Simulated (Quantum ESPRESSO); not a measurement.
# Carriers in ScHO2

How do electrons and holes move in ScHO2? Find the band edges, their curvature and the transport coefficients against doping.

Program: Quantum ESPRESSO 7.5. Level of theory: DFT PBEsol, scalar-relativistic, plane waves, PseudoDojo norm-conserving pseudopotentials. Results are calculated unless marked as measured.

### 1. The starting structure

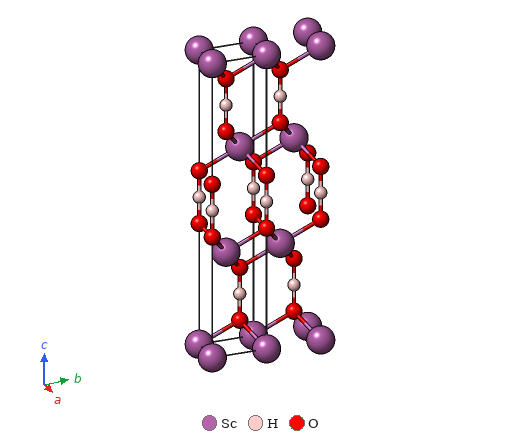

The cell as given, slightly off an axis (scandium purple, hydrogen pink, oxygen red). 1×2×1 cells are drawn. This picture shows the conventional cell, with its axes. Bonds to atoms that aren't drawn are left out. Some periodic images of atoms are drawn too.

### 2. A first look on a coarse mesh

A cheap first run: it tells metal from semiconductor and sets the mesh and the occupations of what follows.

probe.in reads:

```
 &control
    calculation='scf',
    prefix='x',
    outdir='./tmp',
    pseudo_dir='./pseudo',
    tprnfor=.true.,
    tstress=.true.,
    verbosity='high',
 /
 &system
    ibrav=0,
    nat=4,
    ntyp=3,
    ecutwfc=84.0,
    occupations='smearing',
    smearing='gaussian',
    degauss=0.01,
 /
 &electrons
    conv_thr=1.0d-07,
    mixing_beta=0.7,
    electron_maxstep=100,
 /
ATOMIC_SPECIES
 Sc     44.9559  Sc.upf
 H       1.0080  H.upf
 O      15.9990  O.upf
CELL_PARAMETERS angstrom
     1.616588939    0.933338059    4.530924000
    -1.616588939    0.933338059    4.530924000
     0.000000000   -1.866676118    4.530924000
ATOMIC_POSITIONS crystal
 Sc     0.000000000   0.000000000   0.000000000
 H      0.500000000   0.500000000   0.500000000
 O      0.589701000   0.589701000   0.589701000
 O      0.410299000   0.410299000   0.410299000
K_POINTS automatic
 6 6 6 0 0 0
```

On the command line:

```
OMP_NUM_THREADS=1 mpirun -n 4 pw.x -nk 4 -in probe.in > probe.out
```

Log:

```text
Program PWSCF v.7.5

     This program is part of the open-source Quantum ESPRESSO suite
     for quantum simulation of materials; please cite
         "P. Giannozzi et al., J. Phys.:Condens. Matter 21 395502 (2009);
         "P. Giannozzi et al., J. Phys.:Condens. Matter 29 465901 (2017);
         "P. Giannozzi et al., J. Chem. Phys. 152 154105 (2020);
     in publications or presentations arising from this work. More details at

     Message from routine setup:
     using ibrav=0 with symmetry is DISCOURAGED, use correct ibrav instead

     G-vector sticks info
     --------------------
     sticks:   dense  smooth     PW     G-vecs:    dense   smooth      PW
     Sum        1419    1419    433                28705    28705    4905

     Using Slab Decomposition

     bravais-lattice index     =            0
     lattice parameter (alat)  =       9.2604  a.u.
     unit-cell volume          =     276.8045 (a.u.)^3
     number of atoms/cell      =            4
     number of atomic types    =            3
     number of electrons       =        24.00
     number of Kohn-Sham states=           16
     kinetic-energy cutoff     =      84.0000  Ry
     charge density cutoff     =     336.0000  Ry
     scf convergence threshold =      1.0E-07
     mixing beta               =       0.7000
     number of iterations used =            8  plain     mixing
     Exchange-correlation= PBESOL
                           (   1   4  10   8   0   0   0)

     celldm(1)=   9.260381  celldm(2)=   0.000000  celldm(3)=   0.000000
     celldm(4)=   0.000000  celldm(5)=   0.000000  celldm(6)=   0.000000

     crystal axes: (cart. coord. in units of alat)
               a(1) = (   0.329890   0.190462   0.924606 )
               a(2) = (  -0.329890   0.190462   0.924606 )
               a(3) = (   0.000000  -0.380925   0.924606 )

     reciprocal axes: (cart. coord. in units 2 pi/alat)
               b(1) = (  1.515655  0.875064  0.360514 )
               b(2) = ( -1.515655  0.875064  0.360514 )
               b(3) = (  0.000000 -1.750128  0.360514 )

     PseudoPot. # 1 for Sc read from file:
     ./pseudo/Sc.upf
     Pseudo is Norm-conserving + core correction, Zval = 11.0
     Using radial grid of 1642 points,  6 beta functions with:
                l(1) =   0
                l(2) =   0
                l(3) =   1
                l(4) =   1
                l(5) =   2
                l(6) =   2

     PseudoPot. # 2 for H  read from file:
     ./pseudo/H.upf
     Pseudo is Norm-conserving, Zval =  1.0
     Using radial grid of 1180 points,  3 beta functions with:
                l(1) =   0
                l(2) =   0
                l(3) =   1

     PseudoPot. # 3 for O  read from file:
     ./pseudo/O.upf
     Pseudo is Norm-conserving + core correction, Zval =  6.0
     Using radial grid of  936 points,  5 beta functions with:
                l(1) =   0
                l(2) =   0
                l(3) =   1
                l(4) =   1
                l(5) =   2

     atomic species   valence    mass     pseudopotential
     Sc               11.00    44.95590     Sc( 1.00)
     H                 1.00     1.00800     H ( 1.00)
     O                 6.00    15.99900     O ( 1.00)

     12 Sym. Ops., with inversion, found

                                    s                        frac. trans.

      isym =  1     identity

 cryst.   s( 1) = (     1          0          0      )
                  (     0          1          0      )
                  (     0          0          1      )

 cart.    s( 1) = (  1.0000000  0.0000000 -0.0000000 )
                  (  0.0000000  1.0000000 -0.0000000 )
                  ( -0.0000000  0.0000000  1.0000000 )

      isym =  2     180 deg rotation - cart. axis [1,0,0]

 cryst.   s( 2) = (     0         -1          0      )
                  (    -1          0          0      )
                  (     0          0         -1      )

 cart.    s( 2) = (  1.0000000 -0.0000000  0.0000000 )
                  (  0.0000000 -1.0000000  0.0000000 )
                  ( -0.0000000 -0.0000000 -1.0000000 )

      isym =  3     120 deg rotation - cryst. axis [0,0,1]

 cryst.   s( 3) = (     0          1          0      )
                  (     0          0          1      )
                  (     1          0          0      )

 cart.    s( 3) = ( -0.5000000 -0.8660254 -0.0000000 )
                  (  0.8660254 -0.5000000 -0.0000000 )
                  ( -0.0000000 -0.0000000  1.0000000 )

      isym =  4     120 deg rotation - cryst. axis [0,0,-1]

 cryst.   s( 4) = (     0          0          1      )
                  (     1          0          0      )
                  (     0          1          0      )

 cart.    s( 4) = ( -0.5000000  0.8660254 -0.0000000 )
                  ( -0.8660254 -0.5000000 -0.0000000 )
                  (  0.0000000 -0.0000000  1.0000000 )

      isym =  5     180 deg rotation - cryst. axis [0,1,0]

 cryst.   s( 5) = (    -1          0          0      )
[...]
cart.    s( 5) = ( -0.5000000 -0.8660254  0.0000000 )
[...]
isym =  6     180 deg rotation - cryst. axis [1,1,0]

 cryst.   s( 6) = (     0          0         -1      )
[...]
cart.    s( 6) = ( -0.5000000  0.8660254  0.0000000 )
[...]
isym =  7     inversion

 cryst.   s( 7) = (    -1          0          0      )
[...]
cart.    s( 7) = ( -1.0000000 -0.0000000  0.0000000 )
[...]
isym =  8     inv. 180 deg rotation - cart. axis [1,0,0]

 cryst.   s( 8) = (     0          1          0      )
[...]
cart.    s( 8) = ( -1.0000000  0.0000000 -0.0000000 )
[...]
isym =  9     inv. 120 deg rotation - cryst. axis [0,0,1]

 cryst.   s( 9) = (     0         -1          0      )
[...]
cart.    s( 9) = (  0.5000000  0.8660254  0.0000000 )
[...]
isym = 10     inv. 120 deg rotation - cryst. axis [0,0,-1]

 cryst.   s(10) = (     0          0         -1      )
[...]
cart.    s(10) = (  0.5000000 -0.8660254  0.0000000 )
[...]
isym = 11     inv. 180 deg rotation - cryst. axis [0,1,0]

 cryst.   s(11) = (     1          0          0      )
                  (     0          0          1      )
                  (     0          1          0      )

 cart.    s(11) = (  0.5000000  0.8660254 -0.0000000 )
                  (  0.8660254 -0.5000000 -0.0000000 )
                  ( -0.0000000 -0.0000000  1.0000000 )

[...]
occupation numbers
[...]
k = 0.0000 1.1668-0.0601 (  3603 PWs)   bands (ev):

[...]
occupation numbers
[...]
k = 0.0000 0.8751-0.0000 (  3616 PWs)   bands (ev):

[...]
k = 0.0000 0.5834 0.0601 (  3609 PWs)   bands (ev):

[...]
k =-0.2526-0.1458 0.3004 (  3576 PWs)   bands (ev):

[...]
k =-0.2526 1.3126 0.0000 (  3597 PWs)   bands (ev):

[...]
k =-0.2526 1.0209 0.0601 (  3604 PWs)   bands (ev):

[...]
k =-0.2526 0.7292 0.1202 (  3607 PWs)   bands (ev):

[...]
k = 1.0104 0.5834-0.3004 (  3591 PWs)   bands (ev):

[...]
k = 1.0104 0.2917-0.2403 (  3606 PWs)   bands (ev):

[...]
k = 1.0104-0.0000-0.1803 (  3608 PWs)   bands (ev):

[...]
occupation numbers
[...]
k = 0.7578 0.4375-0.1803 (  3582 PWs)   bands (ev):

[...]
occupation numbers
[...]
k = 0.0000-0.0000 0.3605 (  3592 PWs)   bands (ev):

[...]
occupation numbers
[...]
k = 0.0000 1.4584 0.0601 (  3594 PWs)   bands (ev):

[...]
occupation numbers
[...]
k = 0.0000 1.1668 0.1202 (  3599 PWs)   bands (ev):

[...]
occupation numbers
[...]
k = 1.2630 0.7292-0.2403 (  3585 PWs)   bands (ev):

[...]
occupation numbers
[...]
k = 1.2630 0.4375-0.1803 (  3590 PWs)   bands (ev):

   -41.3286 -20.2198 -20.1445 -19.9764 -10.9800  -9.9703   0.6141   3.3881
     3.5961   3.7820   4.6652   4.9479  10.5111  10.8692  11.5594  12.3538

     occupation numbers
     1.0000   1.0000   1.0000   1.0000   1.0000   1.0000   1.0000   1.0000
     1.0000   1.0000   1.0000   1.0000   0.0000   0.0000   0.0000   0.0000

          k = 0.0000 0.0000-0.5408 (  3588 PWs)   bands (ev):

   -41.3647 -20.2418 -19.8860 -19.8860 -10.8337 -10.5391   1.1867   3.1521
     3.2677   3.2677   5.6626   5.6626  10.5952  10.5952  11.3929  12.8734

     occupation numbers
     1.0000   1.0000   1.0000   1.0000   1.0000   1.0000   1.0000   1.0000
     1.0000   1.0000   1.0000   1.0000   0.0000   0.0000   0.0000   0.0000

     the Fermi energy is     7.5618 ev

!    total energy              =    -164.19631302 Ry
     estimated scf accuracy    <       0.00000002 Ry
     smearing contrib. (-TS)   =      -0.00000000 Ry
     internal energy E=F+TS    =    -164.19631302 Ry

     The total energy is F=E-TS. E is the sum of the following terms:
     one-electron contribution =     -67.04788931 Ry
     hartree contribution      =      44.04104674 Ry
     xc contribution           =     -33.32418433 Ry
     ewald contribution        =    -107.86528613 Ry

     convergence has been achieved in  10 iterations

     Forces acting on atoms (cartesian axes, Ry/au):

     atom    1 type  1   force =     0.00000000    0.00000000    0.00000000
     atom    2 type  2   force =     0.00000000   -0.00000000   -0.00000000
     atom    3 type  3   force =    -0.00000000   -0.00000000    0.00826782
     atom    4 type  3   force =     0.00000000   -0.00000000   -0.00826782
     The non-local contrib.  to forces
     atom    1 type  1   force =     0.00000000    0.00000000    0.00000000
     atom    2 type  2   force =     0.00000000    0.00000000    0.00000000
     atom    3 type  3   force =     0.00000000   -0.00000000   -0.11608327
     atom    4 type  3   force =    -0.00000000    0.00000000    0.11608327
     The ionic contribution  to forces
     atom    1 type  1   force =    -0.00000000   -0.00000000   -0.00000000
     atom    2 type  2   force =     0.00000000    0.00000000    0.00000000
     atom    3 type  3   force =     0.00000000   -0.00000000   -6.39804833
     atom    4 type  3   force =     0.00000000    0.00000000    6.39804833
     The local contribution  to forces
     atom    1 type  1   force =     0.00000000   -0.00000000    0.00000000
     atom    2 type  2   force =    -0.00000000   -0.00000000   -0.00000000
     atom    3 type  3   force =    -0.00000000   -0.00000000    6.51838543
     atom    4 type  3   force =     0.00000000    0.00000000   -6.51838543
     The core correction contribution to forces
[...]
The Hubbard contrib.    to forces
     atom    1 type  1   force =     0.00000000    0.00000000    0.00000000
     atom    2 type  2   force =     0.00000000    0.00000000    0.00000000
     atom    3 type  3   force =     0.00000000    0.00000000    0.00000000
     atom    4 type  3   force =     0.00000000    0.00000000    0.00000000
     The SCF correction term to forces
     atom    1 type  1   force =     0.00000000    0.00000000    0.00000000
     atom    2 type  2   force =     0.00000000    0.00000000   -0.00000000
     atom    3 type  3   force =    -0.00000000   -0.00000000   -0.00007916
     atom    4 type  3   force =     0.00000000    0.00000000    0.00007916

     Total force =     0.011692     Total SCF correction =     0.000112

     Computing stress (Cartesian axis) and pressure

          total   stress  (Ry/bohr**3)                   (kbar)     P=      -58.73
  -0.00038803   0.00000000   0.00000000          -57.08        0.00        0.00
   0.00000000  -0.00038803  -0.00000000            0.00      -57.08       -0.00
   0.00000000  -0.00000000  -0.00042161            0.00       -0.00      -62.02

     kinetic stress (kbar)  28720.06     -0.00      0.00
                               -0.00  28720.06      0.00
                                0.00     -0.00  27825.41

     local   stress (kbar) -18750.95     -0.00     -0.00
                               -0.00 -18750.95     -0.00
                               -0.00     -0.00   6094.37

     nonloc. stress (kbar)  -1621.45      0.00     -0.00
                                0.00  -1621.45      0.00
                               -0.00      0.00  -1441.11

     hartree stress (kbar)  11359.97     -0.00      0.00
                               -0.00  11359.97      0.00
                                0.00      0.00    685.24

     exc-cor stress (kbar)  -1514.58     -0.00     -0.00
                               -0.00  -1514.58      0.00
                               -0.00      0.00  -1508.09

     corecor stress (kbar)  -3632.94     -0.00      0.00
                               -0.00  -3632.94     -0.00
                                0.00     -0.00  -3628.26

     ewald   stress (kbar) -14617.19      0.00      0.00
                                0.00 -14617.19      0.00
                                0.00      0.00 -28089.57

     hubbard stress (kbar)      0.00      0.00      0.00
                                0.00      0.00      0.00
                                0.00      0.00      0.00

     DFT-D   stress (kbar)      0.00      0.00      0.00
[...]
XDM     stress (kbar)      0.00      0.00      0.00
[...]
dft-nl  stress (kbar)      0.00      0.00      0.00
                                0.00      0.00      0.00
                                0.00      0.00      0.00

     TS-vdW  stress (kbar)      0.00      0.00      0.00
                                0.00      0.00      0.00
                                0.00      0.00      0.00

     MDB     stress (kbar)      0.00      0.00      0.00
                                0.00      0.00      0.00
                                0.00      0.00      0.00

     3D-RISM stress (kbar)      0.00      0.00      0.00
                                0.00      0.00      0.00
                                0.00      0.00      0.00

     Writing all to output data dir ./tmp/x.save/ :
     XML data file, charge density, pseudopotentials, collected wavefunctions

   JOB DONE.
```

It took 19 s on 4 MPI ranks of Arm Neoverse V1, shared host; peak memory 0.1 GiB; 76 s of CPU time.

Numbers from this step:

```
free energy                  : -2234.0046 eV
energy per atom              : -558.5012 eV
volume per atom              : 10.25 Å³
pressure                     : -5.873 GPa
gap on the ground-state mesh : 4.012 eV
```

Force by atom:

```tsv
atom	x (eV/Å)	y (eV/Å)	z (eV/Å)	size
Sc1	0.000	0.000	0.000	0.000
H2	0.000	0.000	0.000	0.000
O3	0.000	0.000	0.213	0.213
O4	0.000	0.000	-0.213	0.213
```

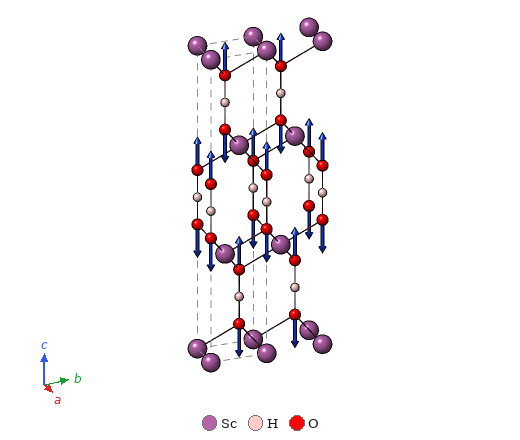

Force as arrows, the longest 0.213 eV/Å. Bonds to atoms that aren't drawn are left out. 1×2×1 conventional cells are drawn. Some periodic images of atoms are drawn too.

The cell starts stretched (-5.9 GPa), and the mesh shows a gap of 4.01 eV.

(Part 1 of 6 ends here.)

[Launcher and loader lines and one remark on files are left out of these logs.]

[Logs are printed without paths, hosts, clocks, repeated set-up lines and the standing remarks that a program may print on its own settings, such as how far it seeks lower states.]

[Hosts, paths, dates, database ids (printed as entryN), source tags and the programs' standing remarks are cut or masked in the printed files.]
